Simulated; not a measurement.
# One crystal, many levels of theory: SiS2 (layers cut from the bulk crystal), part 2 of 2

What gap does each level of theory give for SiS2 (layers cut from the bulk crystal), and in what time?

Density functionals, hybrids and G0W0, plane waves, PAW. Known limits of the many-body steps: finite bands, screening cutoff and k mesh; no spin-orbit coupling in G0W0; screening cutoff under 40 eV in some runs; crude mesh.

So far. Step 3 (PBEsol+SOC on the 2×4×1 mesh): Over mesh and listed points the gap is 3.160 eV, from k = (0.500, 0.350, 0.000) to k = (0.000, 0.450, 0.000). The least direct gap found is 3.362 eV, at k = (0.000, 0.450, 0.000). On the 2×4×1 mesh alone the same run gives 3.216 eV, so that mesh misses an edge of PBEsol+SOC: 3.216 − 3.160 = +0.056 eV.

### 5. G0W0@PBEsol, 2×2×1 mesh, 1037 empty bands, screening to 50 eV, PAW set soft_1 files

G0W0 replaces the xc potential by a self-energy built once from the orbitals of the start. Levels are corrected in the window of bands that the input names, at points of the mesh.

This step: G0W0 on PBEsol, plane waves, PAW; PAW set soft_1.

The input, input.yaml:

```yaml
crystal:
  lattice:
    - [7.535105924, 0.0, 0.0]
    - [0.0, 5.7924279103, 0.0]
    - [0.0, 0.0, 29.6]
  atoms:
    - { symbol: S, position: [0.6343013665, 0.0065079248, 0.4462796745] }
    - { symbol: S, position: [0.8656986335, 0.5065079248, 0.4462796745] }
    - { symbol: S, position: [0.1152475118, 0.9884982875, 0.4544088449] }
    - { symbol: S, position: [0.3847524882, 0.4884982875, 0.4544088449] }
    - { symbol: Si, position: [0.864458159, 0.8471403205, 0.4739566367] }
    - { symbol: Si, position: [0.635541841, 0.3471403205, 0.4739566367] }
    - { symbol: Si, position: [0.364458159, 0.5241198995, 0.5260433633] }
    - { symbol: Si, position: [0.135541841, 0.0241198995, 0.5260433633] }
    - { symbol: S, position: [0.8847524882, 0.8827619325, 0.5455911551] }
    - { symbol: S, position: [0.6152475118, 0.3827619325, 0.5455911551] }
    - { symbol: S, position: [0.1343013665, 0.3647522952, 0.5537203255] }
    - { symbol: S, position: [0.3656986335, 0.8647522952, 0.5537203255] }
  periodic: [true, true, false]
kpoints:
  mp_grid: { grid: [2, 2, 1] }
hamiltonian:
  xc: pbesol
  pseudopotentials: { kind: paw, paw: { folder: soft_1 }, xc_functional: pbe }
scf:
  occupations: { method: fixed }
  convergence: { dr2_threshold: 1.0e-10 }
gw:
  n_empty_bands: 1037
  ecut_chi: 50.0
  qp_bands: [v4, c4]
  qp_kpoints: band_edges
  screening: { model: contour_deformation }
```

Launch:

```bash
$ dft run input.yaml --threads 4 --pin off --max-ram 17510MiB --backend cpu --events-out ev --progress --plain --runs-dir out
```

Numbers of over 12 decimals in the logs are rounded to 6 here.

Log:

```text
[...]
Crystal: 12 atoms, lattice volume = 1291.938 Å³
Basis set: ecut = 420 eV, 25253 PW (Γ)
Bands: 44, of which v1, the nominal top of the filled ones, is band 32 counted from 1 (31 counted from 0)
Symmetry: 4 space group operations
[...]
k-points: 4
[...]
0    36     -2.1745    -8.4385    -3.5030   -13.2003  0.7991    -0.8891    -0.9157  root
[...]
3    33     -2.4481    -8.0248    -3.3823   -12.7134  0.7926    -1.1121    -1.1419  root
     3    34     -2.4481    -8.0248    -3.3823   -12.7134  0.7926    -1.1121    -1.1419  root
     3    35     -2.3251    -8.0549    -3.6059   -13.0008  0.7894    -0.9530    -0.9851  root
     3    36     -2.3251    -8.0549    -3.6059   -13.0008  0.7894    -0.9530    -0.9851  root
[key lines of the parts left out:]
SCF converged after 11 iterations
Free energy (F): -9572.941465 eV
Fermi energy:    -6.487076 eV
```

Run time: 6.2 min. Hardware: 4 threads of Intel Xeon 6975P-C (Granite Rapids), shared host; peak memory 9.9 GiB.

Numbers from this step:

| Item | Value |
| --- | --- |
| bands summed | 1069 |
| plane waves in the screening matrix | 1061 |
| G0W0 gap over the corrected points | 5.310 eV |
| k of the valence top | 0, 0, 0 |
| k of the conduction bottom | 0, -0.5, 0 |
| starting gap on the mesh | 3.230 eV |
| Z at the valence top | 0.7666 |
| Z at the conduction bottom | 0.7973 |
| least direct G0W0 gap over the corrected points | 5.396 eV |

Over all 4 irreducible mesh points the G0W0 gap is 5.310 eV, from k = Γ to k = (0.000, -0.500, 0.000). The PBEsol gap of this run on the mesh is 3.230 eV. Other states bound it: the two that bound the G0W0 gap lie 3.236 eV apart in PBEsol, so state for state the correction is 5.310 − 3.236 = +2.074 eV, while gap against gap it is 5.310 − 3.230 = +2.080 eV.

### 6. Gap and time by level

Each gap is the least one over the points named; times are wall times on shared hosts, not benchmarks. A G0W0 time includes the run's own self-consistent start. Runs with listed points see these and the mesh alone, so an edge that moves elsewhere is missed. Rows marked * are further runs, not shown as steps, whose inputs differ from the G0W0 step on the same start in the columns given; solver thresholds can differ too.

| level | mesh | files, cutoff | bands summed, screening | points | gap (eV) | valence top | conduction bottom | least direct gap (eV) | time |
| --- | --- | --- | --- | --- | --- | --- | --- | --- | --- |
| PBEsol | 2×4×1 | soft_1 PAW, 420 eV | - | mesh and path | 3.161 | (0.500, 0.350, 0.000) | (0.000, 0.450, 0.000) | 3.363 | 22 s |
| PBEsol+SOC | 2×4×1 | soft_1 PAW, 420 eV | - | mesh and listed points | 3.160 | (0.500, 0.350, 0.000) | (0.000, 0.450, 0.000) | 3.362 | 65 s |
| HSE06 | 2×2×1 | soft_1 PAW, 420 eV | - | mesh and listed points | 4.350 | (0.500, 0.350, 0.000) | (0.000, 0.450, 0.000) | 4.560 | 6.4 min |
| G0W0@PBEsol* | 2×2×1 | soft_1 PAW, 420 eV | 466, 28 eV | all 4 irreducible mesh points | 5.291 | Γ | (0.000, -0.500, 0.000) | 5.375 | 85 s |
| G0W0@PBEsol | 2×2×1 | soft_1 PAW, 420 eV | 1069, 50 eV | all 4 irreducible mesh points | 5.310 | Γ | (0.000, -0.500, 0.000) | 5.396 | 6.2 min |

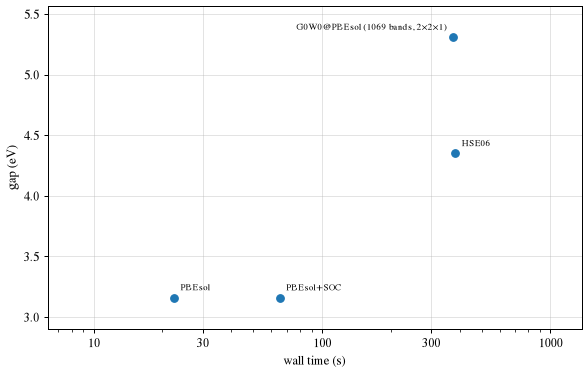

Gap against wall time for the runs shown as steps.

### 7. Summary of results

```yaml
pbesol_over_mesh_and_path: 3.161 eV
pbesol_soc_over_mesh_and_listed_points: 3.160 eV
hse06_over_mesh_and_listed_points: 4.350 eV
g0w0_pbesol_1069_bands_2x2x1_over_all_4_irreducible_mesh_points: 5.310 eV
known_limits: finite bands, screening cutoff and k mesh; no spin-orbit coupling in G0W0; screening cutoff under 40 eV in some runs; crude mesh
```

In words: The rows run from 3.160 eV (PBEsol+SOC) to 5.310 eV (G0W0@PBEsol (1069 bands, 2×2×1)). They differ in mesh, bands and screening cutoff of G0W0 and the points over which the gap was sought as well as in level, so only pairs that share these are like for like. PBEsol+SOC against PBEsol: 3.160 − 3.161 = −0.001 eV, with the same mesh, set of files (read in its fully relativistic form for the spin-orbit run) and cutoff, and both edges at the same k points. The spin-orbit run sees mesh and listed points alone, so its gap is an upper bound: the coupling can move an edge off these points, and the change over the zone, its sign included where it is small, is not known. G0W0@PBEsol (1069 bands, 2×2×1) moves the gap of its own start on the mesh by 5.310 − 3.230 = +2.080 eV, with other states at the edges (they lie 3.236 eV apart at the start). Over mesh and path, PBEsol puts the valence top at k = (0.500, 0.350, 0.000) and conduction bottom at k = (0.000, 0.450, 0.000), where no G0W0 correction was computed. The G0W0 gap over the whole zone is therefore not known from this run; at its settings it can only be equal to or under the 5.310 eV found, and no correction is carried over from another point. For the start itself the gap is 3.161 eV over mesh and path and 3.230 eV on the mesh of the G0W0 run, in runs that differ in mesh (2×4×1 and 2×2×1). What spin-orbit coupling does to the G0W0 levels was not computed, so no sum with the G0W0 gap is formed. For G0W0@PBEsol: from 466 bands and 28 eV to 1069 bands and 50 eV the gap moves by 5.310 − 5.291 = +0.019 eV; bands and screening cutoff rise together, so their parts are not told apart. Two runs can't test a law of convergence, so the limit is not known. The G0W0 runs are scalar-relativistic. No pair of G0W0 runs that differ in the mesh alone is shown (2×2×1 is a supercell whose nearest images lie 12 Å apart), so the error from the mesh is not known here. G0W0 is shown with one set of atomic data (soft_1 PAW), so the error from the files is not known here. A screening cutoff under 40 eV is crude: G0W0@PBEsol with 466 bands at 28 eV. The 2×2×1 mesh is crude for this cell: the images of its supercell lie only 12 Å apart.

[Paths, hosts, dates, memory and timing lines, banners, echoed tables and standing remarks are left out of the program output.]

[Logs are printed without paths, hosts, clocks, repeated set-up lines and the standing remarks that a program may print on its own settings, such as how far it seeks lower states.]

[Runs of the session that timed out or met a known fault of the program may be left out.]

[Cells called generated may have been cut or substituted from an entry of the Crystallography Open Database or the Materials Project.]

[Hosts, paths, dates, database ids (printed as entryN), source tags and the programs' standing remarks are cut or masked in the printed files.]
